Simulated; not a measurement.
# Which axis? Three views of SnPt

SnPt (space group P6₃/mmc, No. 194), a = 4.124 Å and c = 5.428 Å. The picture shows the structure after relaxing cell and atoms with PBEsol.

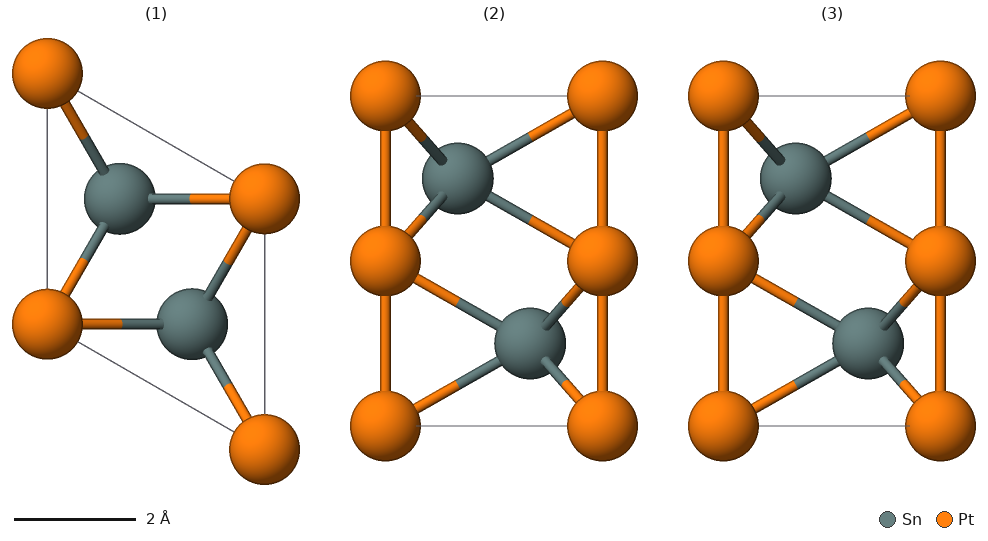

**Which panel looks down c?** Panel (1). Down c the outline of a hexagonal cell is a rhombus with angles of 60° and 120°, 4.12 Å on a side. The other two show rectangles of 3.57 by 5.43 Å, since a and b make an angle of 120° and so one of them is seen foreshortened.

Atoms that lie behind one another merge in such a view: the 14 balls drawn show at 8 places down a, 8 places down b and 6 places down c.

Measured cost: 2.2 min on 4 threads of Intel Xeon 6975P-C (Granite Rapids), shared host (cell relaxation, PBEsol, spin-orbit, SnPt, 4 atoms, k-mesh 12×12×8, cutoff 420 eV).
